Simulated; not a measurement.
# NaFeN: energy landscapes, part 2 of 3

The task, for NaFeN: relax the cell and break the symmetry and see whether a relaxation comes back.

DFT PBE, scalar-relativistic, plane waves, PAW. Earlier steps stand in the parts before.

### Step 3. Full relaxation

The input, input.yaml:

```yaml
crystal:
  lattice:
    - [2.9791986867, 0.0, 0.0]
    - [-1.4895993434, 2.5800617456, 0.0]
    - [0.0, 0.0, 9.67759076]
  atoms:
    - { symbol: Na, position: [0.66666667, 0.33333333, 0.76069016] }
    - { symbol: Na, position: [0.33333333, 0.66666667, 0.26069016] }
    - { symbol: Fe, position: [0.0, 0.0, 0.51816637] }
    - { symbol: Fe, position: [0.0, 0.0, 0.01816637] }
    - { symbol: "N", position: [0.33333333, 0.66666667, 0.56578347] }
    - { symbol: "N", position: [0.66666667, 0.33333333, 0.06578347] }
basis:
  ecutwfc: 420
kpoints:
  mp_grid: { grid: [12, 12, 4] }
hamiltonian:
  xc: pbe
scf:
  occupations: { method: gaussian, width: 0.02 }
output:
  forces: true
  stress: true
  eigenvalues: true
  write_density: true
  write_potential: true
  elf: true
  volumetric_format: npy
relax:
  adjacent_minimum: "off"
  f_tol: 0.005
  max_steps: 80
  cell: { stress_tol: 0.05 }
```

Launch:

```sh
> dft run input.yaml --threads 1 --pin off --max-ram 2560MiB --backend cpu --events-out ev --progress --plain --runs-dir out
```

Output:

```text
Warning: RAYON_NUM_THREADS=1 ignored (pool sized by the plan → 1); use --threads N
Engine: dft, x86_64-unknown-linux-gnu
Pseudopotentials: kind: paw
Pseudopotential: Na, paw, valence charge 9, recommended cutoff 420 eV (normal), Na.paw
Pseudopotential: Fe, paw, valence charge 16, recommended cutoff 420 eV (normal), Fe.paw
Pseudopotential: N, paw, valence charge 5, recommended cutoff 420 eV (normal), N.paw
Functional definition: PBE
  parameter kappa = 0.804
  parameter beta = 0.06672455060314922
  exchange = pbe_x(kappa = kappa, mu = beta*pi^2/3)
  correlation = pbe_c(beta = beta)
Crystal: 6 atoms, lattice volume = 74.387 Å³
Basis set: ecut = 420 eV, 1401 PW (Γ), exchange–correlation on 40×40×144 points (8 copies of the dense FFT grid, shifted against one another)
Bands: 36, of which v1, the nominal top of the filled ones, is band 30 counted from 1 (29 counted from 0)
Symmetry: 12 space group operations
Space group: P63mc (ITA 186), of the structure as read, at distance tolerance 4.2e-5 Å
k-points: 57 of 576 (time reversal used)
Non-local potential: Na, projectors of the file, l = 0: 3, l = 1: 2, l = 2: 1
Non-local potential: Fe, projectors of the file, l = 0: 3, l = 1: 2, l = 2: 3, l = 3: 1
Non-local potential: N, projectors of the file, l = 0: 2, l = 1: 2, l = 2: 1
PAW form: soft (Blöchl's): semilocal exchange-correlation on the pseudo side does not see the compensation charge
PAW one-centre angular grid: Na, 110 points (default); XC on 64 Gauss nodes
PAW one-centre angular grid: Fe, 590 points (default); XC on 64 Gauss nodes
PAW one-centre angular grid: N, 110 points (default); XC on 64 Gauss nodes
Initial density: superposition of atomic densities (neutral atoms: chi_scale 0, normalization atom), corrected by the library's trained network
Initial wavefunctions: pseudopotential atomic-orbital guess
Functional: x = pbe(κ = 0.804, μ = 0.2195149727645171), c = pbe(β = 0.06672455060314922)
SCF iter   1: F=—  HF=-12702.299189 eV  |F-HF|=—  |Δ(HF+E_count)|=         —  Δρ=1.16e-2  dr2=4.57e-2  ethr=1.77e-3  ⟨swp⟩=6.0  Hψ=7222  notcnv=0
preconditioner: auto → Resta (q_TF=auto, 2.632 Å⁻¹)  ε∞=5.5  [insulator: Δε(μ)=0.347 eV  Ē_g=12.817 eV  σ=0.020 eV  W_gap=1.00  n_scr=26 (ndim 8)  ℏωp=27.2 eV  f_vac=0.004  D(μ)=0.00/eV (n_scr^D=0)  ε∞_Penn≈5.5]
SCF iter   2: F=—  HF=-12702.293159 eV  |F-HF|=—  |Δ(HF+E_count)|=   6.03e-3  Δρ=4.57e-3  dr2=9.38e-3  ethr=7.61e-5  ⟨swp⟩=2.0  Hψ=2769  notcnv=0  defer=109
SCF iter   3: F=—  HF=-12702.292462 eV  |F-HF|=—  |Δ(HF+E_count)|=   6.97e-4  Δρ=1.08e-3  dr2=8.40e-4  ethr=1.56e-5  ⟨swp⟩=2.7  Hψ=2749  notcnv=0  defer=109
SCF iter   4: F=—  HF=-12702.292569 eV  |F-HF|=—  |Δ(HF+E_count)|=   1.07e-4  Δρ=3.18e-4  dr2=5.47e-5  ethr=1.40e-6  ⟨swp⟩=2.0  Hψ=2621  notcnv=0  defer=109
SCF iter   5: F=—  HF=-12702.292564 eV  |F-HF|=—  |Δ(HF+E_count)|=   4.59e-6  Δρ=8.98e-5  dr2=4.14e-6  ethr=9.11e-8  ⟨swp⟩=2.3  Hψ=2751  notcnv=0  defer=109
SCF iter   6: F=—  HF=-12702.292565 eV  |F-HF|=—  |Δ(HF+E_count)|=   7.13e-7  Δρ=1.75e-5  dr2=1.12e-7  ethr=6.90e-9  ⟨swp⟩=2.0  Hψ=2707  notcnv=0  defer=109
SCF iter   7: F=-12702.292565 eV  HF=-12702.292565 eV  |F-HF|=5.73e-10  |Δ(HF+E_count)|=   1.10e-7  Δρ=6.42e-6  dr2=2.15e-8  ethr=1.67e-10  ⟨swp⟩=10.5  Hψ=12866  notcnv=0
SCF 1 converged in 7 iterations: F = -12702.292565 eV  dr2 = 2.15e-8
relax step   1: F+E_penalty+E_count = -12702.29256506 eV  Δ(F+E_penalty+E_count) = +0.000e0 eV  max|allowed force component| = 1.110e-1 eV/Å  Δτ_max = 0.0000 Å  P = +3.481 GPa  Ω = 74.387 Å³  (7 SCF iters, dr2 threshold 1.00e-7 eV, accepted)
Crystal: 6 atoms, lattice volume = 76.697 Å³
Basis set: ecut = 420 eV, 1473 PW (Γ), exchange–correlation on 40×40×144 points (8 copies of the dense FFT grid, shifted against one another)
Initial density: handed on by an earlier stage of this run
Initial wavefunctions: those handed on with the density
iter 1 solved again at ethr=1.59e-5 eV; its pass at ethr=3.10e-3 eV (dr2=9.55e-3 eV) is discarded
SCF iter   1: F=—  HF=-12702.311830 eV  |F-HF|=—  |Δ(HF+E_count)|=         —  Δρ=5.40e-3  dr2=1.03e-2  ethr=1.59e-5  ⟨swp⟩=1.4  Hψ=9376  notcnv=0
preconditioner: auto → Resta (q_TF=auto, 2.619 Å⁻¹)  ε∞=5.4  [insulator: Δε(μ)=0.335 eV  Ē_g=12.754 eV  σ=0.020 eV  W_gap=1.00  n_scr=26 (ndim 8)  ℏωp=26.8 eV  f_vac=0.009  D(μ)=0.00/eV (n_scr^D=0)  ε∞_Penn≈5.4]
SCF iter   2: F=—  HF=-12702.310351 eV  |F-HF|=—  |Δ(HF+E_count)|=   1.48e-3  Δρ=2.29e-3  dr2=1.88e-3  ethr=1.59e-5  ⟨swp⟩=2.0  Hψ=2392  notcnv=0
SCF iter   3: F=—  HF=-12702.310131 eV  |F-HF|=—  |Δ(HF+E_count)|=   2.20e-4  Δρ=4.07e-4  dr2=1.36e-4  ethr=3.14e-6  ⟨swp⟩=2.0  Hψ=2977  notcnv=0
SCF iter   4: F=—  HF=-12702.310096 eV  |F-HF|=—  |Δ(HF+E_count)|=   3.56e-5  Δρ=2.31e-4  dr2=4.65e-5  ethr=2.26e-7  ⟨swp⟩=2.2  Hψ=2988  notcnv=0
SCF iter   5: F=—  HF=-12702.310090 eV  |F-HF|=—  |Δ(HF+E_count)|=   5.67e-6  Δρ=4.27e-5  dr2=1.14e-6  ethr=7.76e-8  ⟨swp⟩=2.0  Hψ=2402  notcnv=0
SCF iter   6: F=-12702.310090 eV  HF=-12702.310090 eV  |F-HF|=2.03e-8  |Δ(HF+E_count)|=   2.71e-7  Δρ=1.93e-5  dr2=2.06e-7  ethr=1.00e-9  ⟨swp⟩=9.4  Hψ=14745  notcnv=0
SCF 2 converged in 6 iterations: F = -12702.310090 eV  dr2 = 2.06e-7
relax step   2: F+E_penalty+E_count = -12702.31009032 eV  Δ(F+E_penalty+E_count) = -1.753e-2 eV  max|allowed force component| = 1.759e-1 eV/Å  Δτ_max = 0.0126 Å  P = +1.019 GPa  Ω = 76.697 Å³  energy of the carried Pulay correction = -4.831e-3 eV  (6 SCF iters, dr2 threshold 6.00e-7 eV, accepted)
Crystal: 6 atoms, lattice volume = 76.884 Å³
iter 1 solved again at ethr=1.12e-5 eV; its pass at ethr=3.10e-3 eV (dr2=6.74e-3 eV) is discarded
SCF iter   1: F=—  HF=-12702.316375 eV  |F-HF|=—  |Δ(HF+E_count)|=         —  Δρ=3.13e-3  dr2=6.72e-3  ethr=1.12e-5  ⟨swp⟩=2.9  Hψ=9005  notcnv=0
preconditioner: auto → Resta (q_TF=auto, 2.618 Å⁻¹)  ε∞=5.4  [insulator: Δε(μ)=0.330 eV  Ē_g=12.719 eV  σ=0.020 eV  W_gap=1.00  n_scr=26 (ndim 8)  ℏωp=26.8 eV  f_vac=0.008  D(μ)=0.00/eV (n_scr^D=0)  ε∞_Penn≈5.4]
SCF iter   2: F=—  HF=-12702.315292 eV  |F-HF|=—  |Δ(HF+E_count)|=   1.08e-3  Δρ=1.53e-3  dr2=1.72e-3  ethr=1.12e-5  ⟨swp⟩=1.2  Hψ=2121  notcnv=0
SCF iter   3: F=—  HF=-12702.314915 eV  |F-HF|=—  |Δ(HF+E_count)|=   3.77e-4  Δρ=2.12e-4  dr2=5.93e-5  ethr=2.86e-6  ⟨swp⟩=2.4  Hψ=2938  notcnv=0
SCF iter   4: F=—  HF=-12702.314839 eV  |F-HF|=—  |Δ(HF+E_count)|=   7.54e-5  Δρ=6.96e-5  dr2=4.76e-6  ethr=9.89e-8  ⟨swp⟩=2.0  Hψ=2766  notcnv=0
iter 5 did not close the SCF: its close was put off for the readings that it lacked (scf_convergence_deferred on its scf_iter line)
SCF iter   5: F=-12702.314839 eV  HF=-12702.314839 eV  |F-HF|=1.77e-8  |Δ(HF+E_count)|=   7.16e-7  Δρ=2.80e-5  dr2=4.23e-7  ethr=7.93e-9  ⟨swp⟩=2.0  Hψ=2913  notcnv=0
SCF iter   6: F=-12702.314839 eV  HF=-12702.314839 eV  |F-HF|=7.82e-11  |Δ(HF+E_count)|=   9.53e-8  Δρ=6.43e-6  dr2=1.85e-8  ethr=7.04e-10  ⟨swp⟩=5.5  Hψ=13128  notcnv=0
SCF 3 converged in 6 iterations: F = -12702.314839 eV  dr2 = 1.85e-8
relax step   3: F+E_penalty+E_count = -12702.31483874 eV  Δ(F+E_penalty+E_count) = -4.748e-3 eV  max|allowed force component| = 5.361e-2 eV/Å  Δτ_max = 0.0145 Å  P = +0.232 GPa  Ω = 76.884 Å³  energy of the carried Pulay correction = -5.215e-3 eV  (6 SCF iters, dr2 threshold 6.00e-7 eV, accepted)
[... 11 lines left out ...]
relax step   4: F+E_penalty+E_count = -12702.31513426 eV  Δ(F+E_penalty+E_count) = -2.955e-4 eV  max|allowed force component| = 1.490e-3 eV/Å  Δτ_max = 0.0053 Å  P = -0.002 GPa  Ω = 76.929 Å³  energy of the carried Pulay correction = -5.307e-3 eV  (6 SCF iters, dr2 threshold 2.26e-7 eV, accepted)
[... 13 lines left out ...]
relax step   5: F+E_penalty+E_count = -12702.32115596 eV  Δ(F+E_penalty+E_count) = -6.022e-3 eV  max|allowed force component| = 2.048e-3 eV/Å  Δτ_max = 0.0000 Å  P = +0.117 GPa  Ω = 76.929 Å³  stress off target by 1.32e-1 GPa  SCF on the basis re-selected at this cell (its energy is not comparable with the rows above)  (8 SCF iters)
[... 12 lines left out ...]
relax step   6: F+E_penalty+E_count = -12702.32100845 eV  Δ(F+E_penalty+E_count) = +1.475e-4 eV  max|allowed force component| = 1.917e-4 eV/Å  Δτ_max = 0.0004 Å  P = +0.009 GPa  Ω = 77.031 Å³  energy of the carried Pulay correction = -1.915e-4 eV  (6 SCF iters, dr2 threshold 4.35e-8 eV, accepted)
iter 1 solved again at ethr=9.35e-8 eV; its pass at ethr=3.10e-3 eV (dr2=5.61e-5 eV) is discarded
SCF iter   1: F=—  HF=-12702.321124 eV  |F-HF|=—  |Δ(HF+E_count)|=         —  Δρ=9.60e-5  dr2=1.50e-7  ethr=9.35e-8  ⟨swp⟩=3.0  Hψ=12182  notcnv=0
SCF iter   2: F=—  HF=-12702.321144 eV  |F-HF|=—  |Δ(HF+E_count)|=   2.05e-5  Δρ=4.87e-5  dr2=3.99e-8  ethr=2.49e-10  ⟨swp⟩=2.0  Hψ=3586  notcnv=0
SCF iter   3: F=—  HF=-12702.321163 eV  |F-HF|=—  |Δ(HF+E_count)|=   1.85e-5  Δρ=1.95e-6  dr2=1.38e-9  ethr=6.64e-11  ⟨swp⟩=2.0  Hψ=3022  notcnv=0
SCF iter   4: F=—  HF=-12702.321163 eV  |F-HF|=—  |Δ(HF+E_count)|=   9.41e-9  Δρ=3.92e-7  dr2=8.15e-11  ethr=2.30e-12  ⟨swp⟩=2.9  Hψ=3582  notcnv=0
iter 5 did not close the SCF: its close was put off for the readings that it lacked (scf_convergence_deferred on its scf_iter line)
SCF iter   5: F=-12702.321163 eV  HF=-12702.321163 eV  |F-HF|=1.09e-11  |Δ(HF+E_count)|=  7.46e-11  Δρ=1.02e-7  dr2=8.62e-12  ethr=1.00e-12  ⟨swp⟩=1.0  Hψ=2052  notcnv=0
iter 6 did not close the SCF: its close was put off for the readings that it lacked (scf_convergence_deferred on its scf_iter line)
SCF iter   6: F=-12702.321163 eV  HF=-12702.321163 eV  |F-HF|=3.64e-12  |Δ(HF+E_count)|=  1.09e-11  Δρ=2.51e-8  dr2=7.16e-13  ethr=1.00e-12  ⟨swp⟩=1.0  Hψ=2052  notcnv=0
iter 7 did not close the SCF: its close was put off for the readings that it lacked (scf_convergence_deferred on its scf_iter line)
SCF iter   7: F=-12702.321163 eV  HF=-12702.321163 eV  |F-HF|=5.46e-12  |Δ(HF+E_count)|=  1.82e-12  Δρ=8.98e-9  dr2=6.50e-14  ethr=1.00e-12  ⟨swp⟩=1.0  Hψ=2052  notcnv=0
iter 8 did not close the SCF: its close was put off for the readings that it lacked (scf_convergence_deferred on its scf_iter line)
SCF iter   8: F=-12702.321163 eV  HF=-12702.321163 eV  |F-HF|=1.82e-12  |Δ(HF+E_count)|=  1.82e-12  Δρ=3.34e-9  dr2=8.01e-15  ethr=1.00e-12  ⟨swp⟩=1.0  Hψ=2052  notcnv=0
SCF iter   9: F=-12702.321163 eV  HF=-12702.321163 eV  |F-HF|=0.00e0  |Δ(HF+E_count)|=    0.00e0  Δρ=1.91e-9  dr2=2.43e-15  ethr=1.00e-12  ⟨swp⟩=2.0  Hψ=5823  notcnv=0
SCF 7 converged in 9 iterations: F = -12702.321163 eV  dr2 = 2.43e-15
relax step   7: F+E_penalty+E_count = -12702.32116285 eV  Δ(F+E_penalty+E_count) = -1.544e-4 eV  max|allowed force component| = 1.964e-4 eV/Å  Δτ_max = 0.0000 Å  P = +0.011 GPa  Ω = 77.031 Å³  stress off target by 1.46e-2 GPa  SCF on the basis re-selected at this cell (its energy is not comparable with the rows above)  (9 SCF iters)
basis re-selected at this cell: Δ(F+E_penalty+E_count) = -1.544e-4 eV, ΔP = +0.001 GPa vs the last step (what re-selecting the basis moved, of the pressure what is left beyond the Pulay correction that the steps carried, after the strain that the cell walked since its last selection, with what the two solves' SCF thresholds leave and, on support functions, any second-order correction that the steps lacked; it is no measure of the basis error at this ecutwfc). This SCF's stress stands 1.46e-2 GPa from its target on what of the cell is left free (relax.cell.stress_tol is 5.00e-2 GPa) and its largest allowed force component is 1.96e-4 eV/Å (relax.f_tol is 5.00e-3 eV/Å): within both
SCF converged after 9 iterations
Free energy (F): -12702.321163 eV
Harris-Foulkes:  -12702.321163 eV  (|F-HF|=0.00e0)
Internal energy: -12702.321163 eV  (E = F + TS)
E sigma→0 (E₀):  -12702.321163 eV
Fermi energy:    9.762774 eV
--- Per-component energies (eV) ---
  E_band       = -1041.659619
  E_kinetic    = 1209.345920
  E_local      = -8881.202456  (includes V_loc(G=0)·N_el)
  E_nonlocal   = 752.984389
  E_hartree    = 3571.372504
  E_xc         = -434.690687
  E_vxc        = -557.644592  (∫ρ·V_xc dr)
  E_paw        = -3508.410045  (= ΣΔE_a)
  E_vpaw       = -707.889657  (= ΣTr[D̂ρ^β])
  E_aug_tail   = 0.001773  (compensation charges beyond the density's cutoff)
  E_ewald      = -5411.722561
  E_smearing   = -0.000000  (= −TS)
  E_closure    = 0.000000  (closes the sum)
  Σ components = -12702.321163   (vs F -12702.321163, Δ=0.00e0)
--- Forces (eV/Å), atoms counted from 1 ---
  atom   1  Na    -0.00000000     0.00000000     0.00008145
  atom   2  Na     0.00000000    -0.00000000     0.00008145
  atom   3  Fe    -0.00000000    -0.00000000     0.00011469
  atom   4  Fe     0.00000000     0.00000000     0.00011469
  atom   5  N     -0.00000000     0.00000000    -0.00019656
  atom   6  N      0.00000000    -0.00000000    -0.00019656
  max |Σ_I F_I| component: 8.42e-7 eV/Å
--- Stress (GPa, compression-positive) ---
        0.008587      -0.000000      -0.000000
       -0.000000       0.008587      -0.000000
       -0.000000      -0.000000       0.014558
  P = ⅓ Tr σ = 0.0106 GPa (0.106 kbar)
--- Band table (eV; the first three rows and the last of 57) ---
  k-point 0: bands = ["-77.3227", "-77.3227", "-43.5965", "-43.5965", "-43.5965", "-43.5965", "-43.0161", "-43.0139", "-42.7691", "-42.7669", "-14.6585", "-14.6509", "-14.6212", "-14.6212", "-14.6211", "-14.6211", "-6.3571", "-6.3049", "3.7587", "4.0716", "4.0716", "4.0719", "4.0719", "4.3517", "6.9507", "7.8163", "8.9814", "8.9814", "8.9852", "8.9852", "11.2839", "11.9217", "13.6530", "13.6530", "13.6683", "13.6683"]
  k-point 1: bands = ["-77.3227", "-77.3227", "-43.5965", "-43.5965", "-43.5965", "-43.5965", "-43.0157", "-43.0142", "-42.7688", "-42.7672", "-14.6574", "-14.6521", "-14.6212", "-14.6212", "-14.6211", "-14.6211", "-6.3495", "-6.3125", "3.8312", "4.0718", "4.0718", "4.0720", "4.0720", "4.2453", "7.0960", "7.7032", "8.9819", "8.9819", "8.9846", "8.9846", "11.3409", "11.7657", "13.6555", "13.6555", "13.6663", "13.6663"]
  k-point 2: bands = ["-77.3227", "-77.3227", "-43.5965", "-43.5965", "-43.5965", "-43.5965", "-43.0150", "-43.0150", "-42.7680", "-42.7680", "-14.6547", "-14.6547", "-14.6211", "-14.6211", "-14.6211", "-14.6211", "-6.3310", "-6.3310", "4.0221", "4.0221", "4.0719", "4.0719", "4.0719", "4.0719", "7.4147", "7.4147", "8.9833", "8.9833", "8.9833", "8.9833", "11.5118", "11.5118", "13.6609", "13.6609", "13.6609", "13.6609"]
  k-point 56: bands = ["-77.3155", "-77.3155", "-43.6537", "-43.6537", "-43.6409", "-43.6409", "-43.0050", "-43.0050", "-42.7428", "-42.7428", "-14.7781", "-14.7781", "-14.7763", "-14.7763", "-14.6006", "-14.6006", "-5.0569", "-5.0569", "4.3052", "4.3052", "4.9030", "4.9030", "5.2490", "5.2490", "7.6602", "7.6602", "8.7495", "8.7495", "9.2383", "9.2383", "9.9280", "9.9280", "10.9000", "10.9000", "13.5991", "13.5991"]
--- Relaxed structure (5 steps of the walk, 5 accepted, 2 SCFs on fresh bases) ---
  F+E_penalty+E_count = -12702.32116285 eV   max|allowed force component| = 1.964e-4 eV/Å   (the final SCF, on the basis selected at the relaxed cell)
  cell:  # Å, volume = 77.0307 Å³
    - [2.9992783518302786, 2.906208206647518e-11, -2.9559683654606323e-34]
    - [-1.4996391759403078, 2.5974512456912113, -6.792603146634194e-34]
    - [-9.602129682476686e-34, 1.1670280691010123e-32, 9.887797761624302]
  atoms:
    - { symbol: Na, position: [0.6666666666666667, 0.33333333333333337, 0.7618107938675209] }
    - { symbol: Na, position: [0.3333333333333333, 0.6666666666666667, 0.26181079386752076] }
    - { symbol: Fe, position: [-4.569457005628367e-33, 4.928753143306715e-33, 0.5182926992619087] }
    - { symbol: Fe, position: [7.39799313584622e-33, -4.924606106617072e-33, 0.018292699261908563] }
    - { symbol: N, position: [0.3333333333333333, 0.6666666666666667, 0.5645365068705708] }
    - { symbol: N, position: [0.6666666666666667, 0.33333333333333337, 0.06453650687057072] }
```

Wall time 3.1 min (1 thread of Intel Xeon at 2.50GHz (Skylake/Cascade Lake), shared host); peak memory 0.45 GiB.

Step by step:

| step | energy from step 1 (eV/cell) | largest force component (eV/Å) | pressure (GPa) | volume (Å³) |
| --- | --- | --- | --- | --- |
| 1 | 0.0000 | 0.1110 | 3.48 | 74.39 |
| 2 | -0.0175 | 0.1759 | 1.02 | 76.70 |
| 3 | -0.0223 | 0.0536 | 0.23 | 76.88 |
| 4 | -0.0226 | 0.0015 | 0.00 | 76.93 |
| 5 | -0.0286 | 0.0020 | 0.12 | 76.93 |
| 6 | -0.0284 | 0.0002 | 0.01 | 77.03 |
| 7 | -0.0286 | 0.0002 | 0.01 | 77.03 |

Step 1 is the start. Steps 5, 7 each repeat the geometry before them on a plane-wave basis chosen anew, so the energy can jump there without any move.

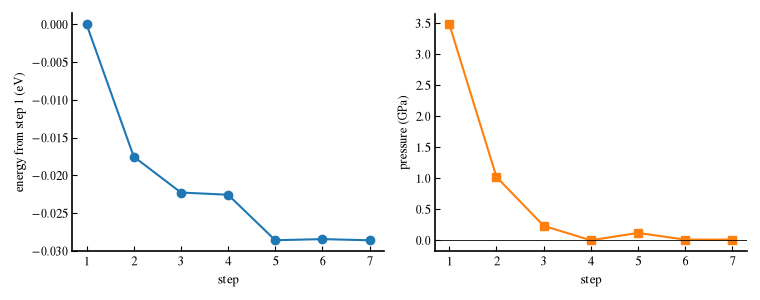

Energy and pressure along the relaxation.

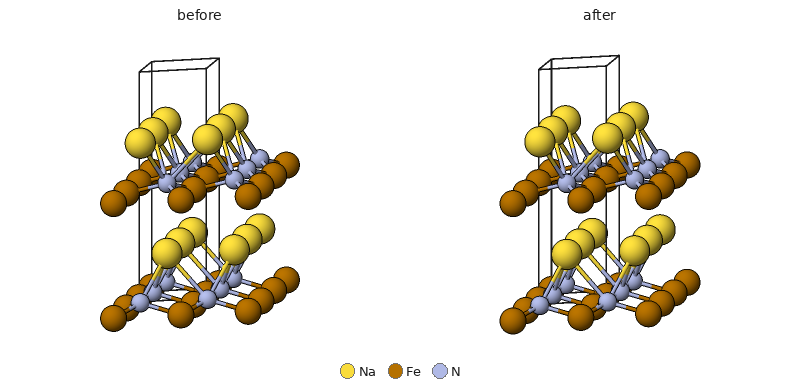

The structure before (left) and after (right) the relaxation, drawn at the same scale.

|  | before | after | change |
| --- | --- | --- | --- |
| a (Å) | 2.979 | 2.999 | +0.7 % |
| b (Å) | 2.979 | 2.999 | +0.7 % |
| c (Å) | 9.678 | 9.888 | +2.2 % |
| volume (Å³/atom) | 12.40 | 12.84 | +3.6 % |
| shortest distance (Å) | 1.781 | 1.791 | +0.6 % |
| space group (0.01 Å) | P6_3mc | P6_3mc | same |

The run keeps the 12 symmetry operations of the start, so it could not have lowered the symmetry.

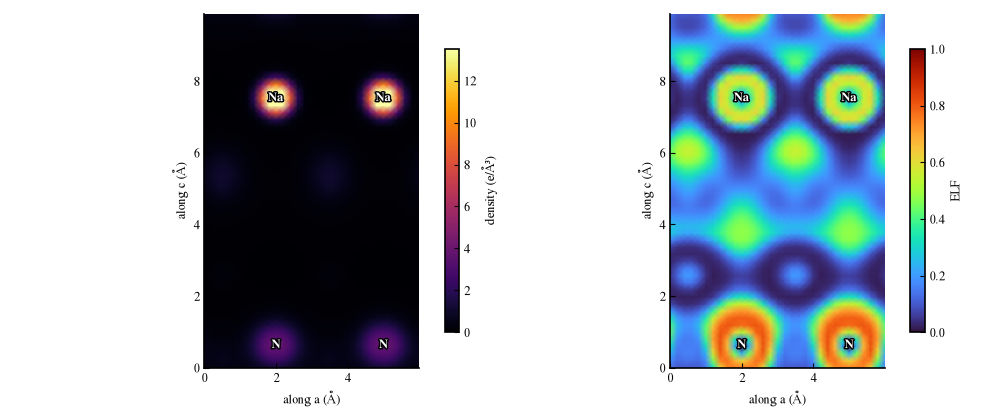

Density (left) and ELF (right) in a lattice plane of the grid's cell (edges 3.00 and 9.89 Å, at 0.333 of the third edge), which holds Na and N. Only atoms in the plane are labelled; the density scale stops at 13.51 e/Å³. Both are smooth fields of the valence electrons: close to the nuclei they are not physical.

The highest ELF values outside the cores: 0.82 beside N, off the lines to its neighbours, 0.6 Å from N; 0.82 in the shell around N, 0.6 Å from N; 0.82 on the N–Fe line, 0.6 Å from N.

(Continued in part 3 of 3.)
